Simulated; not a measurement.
## Run report: C$_{2}$H$_{5}$S (charge −1), single-point calculation

C$_{2}$H$_{5}$S, charge −1, computed with RKS B3LYP-D4/def2-TZVPPD.

The geometry comes from this level: PBE0-D4/def2-TZVPD.

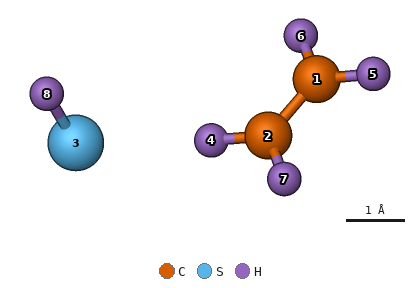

Figure 1. The structure as given in the input (ball-and-stick view, seen at a tilt; atoms are numbered from 1 in the order of the input). Bond lengths as drawn: C–C 1.33 Å, C–H 1.09 to 1.10 Å and H–S 1.35 Å.

### Summary

- outcome: converged
- total energy: −12993.4138 eV
- mean-field energy: −12993.2466 eV
- dispersion energy: −0.1671 eV
- SCF solution under orbital rotations: stable
- hardware: 2 threads of Arm Neoverse V2, 108 GiB of memory available, shared host
- wall time: 3.7 s (CPU time 7 s)
- peak memory: 0.39 GiB

### Input file
```yaml
crystal:
  periodic: [false, false, false]
  atoms:
    - {symbol: C, position_ang: [-0.802513, 0.759904, -0.275812]}
    - {symbol: C, position_ang: [-0.087077, -0.293274, -0.644655]}
    - {symbol: S, position_ang: [1.642426, -2.332399, 1.951131]}
    - {symbol: H, position_ang: [0.431950, -0.927942, 0.082073]}
    - {symbol: H, position_ang: [-1.318781, 1.394697, -0.992246]}
    - {symbol: H, position_ang: [-0.896259, 1.025706, 0.773189]}
    - {symbol: H, position_ang: [0.004756, -0.555647, -1.696670]}
    - {symbol: H, position_ang: [2.692709, -1.491214, 1.943000]}
basis:
  gaussian: {orbitals: "def2-TZVPPD.json"}
total_charge: -1
hamiltonian: {xc: {name: B3LYP}, dispersion: d4}
```

Launch command:
```bash
dft run in.yaml --threads 2 --pin off --events-out ev --progress --plain --max-ram 4352MiB
```

### Output
```
Functional definition: B3LYP
  name "B3LYP"
  cite "Stephens, Devlin, Chabalowski & Frisch, J. Phys. Chem. 98, 11623 (1994) doi:10.1021/j100096a001"
  cite "Becke, Phys. Rev. A 38, 3098 (1988) doi:10.1103/PhysRevA.38.3098"
  cite "Lee, Yang & Parr, Phys. Rev. B 37, 785 (1988) doi:10.1103/PhysRevB.37.785"
  cite "Vosko, Wilk & Nusair, Can. J. Phys. 58, 1200 (1980) doi:10.1139/p80-159"
  parameter a0 = 0.2
  parameter ax = 0.72
  parameter ac = 0.81
  exchange = (1 - a0 - ax)*slater_x + ax*b88_x + a0*exact_x
  correlation = (1 - ac)*vwn_rpa_c + ac*lyp_c
987 factors; their error is unknown
mean field evaluation 1: about -12990.5291 eV, gradient 3.2e1 eV
mean field evaluation 2: about -12989.2475 eV, gradient 3.9e1 eV
mean field evaluation 4: about -12993.2285 eV, gradient 1.8e0 eV
mean field evaluation 8: about -12993.2399 eV, gradient 8.8e-2 eV
mean field evaluation 16: about -12993.2464 eV, gradient 7.9e-5 eV
mean field -12993.24635176 eV, -477.4929962886 hartree, gradient 7.9e-5 eV, S^2 0.000000; 0 other end points of the search recorded, 0 dependent functions left out
reference -12993.24662801 eV, -477.4930064403 hartree; 17, 17 occupied and 193, 193 virtual orbitals, 987 factors
Total energy: -12993.41375345 eV, -477.4991481873 hartree
```
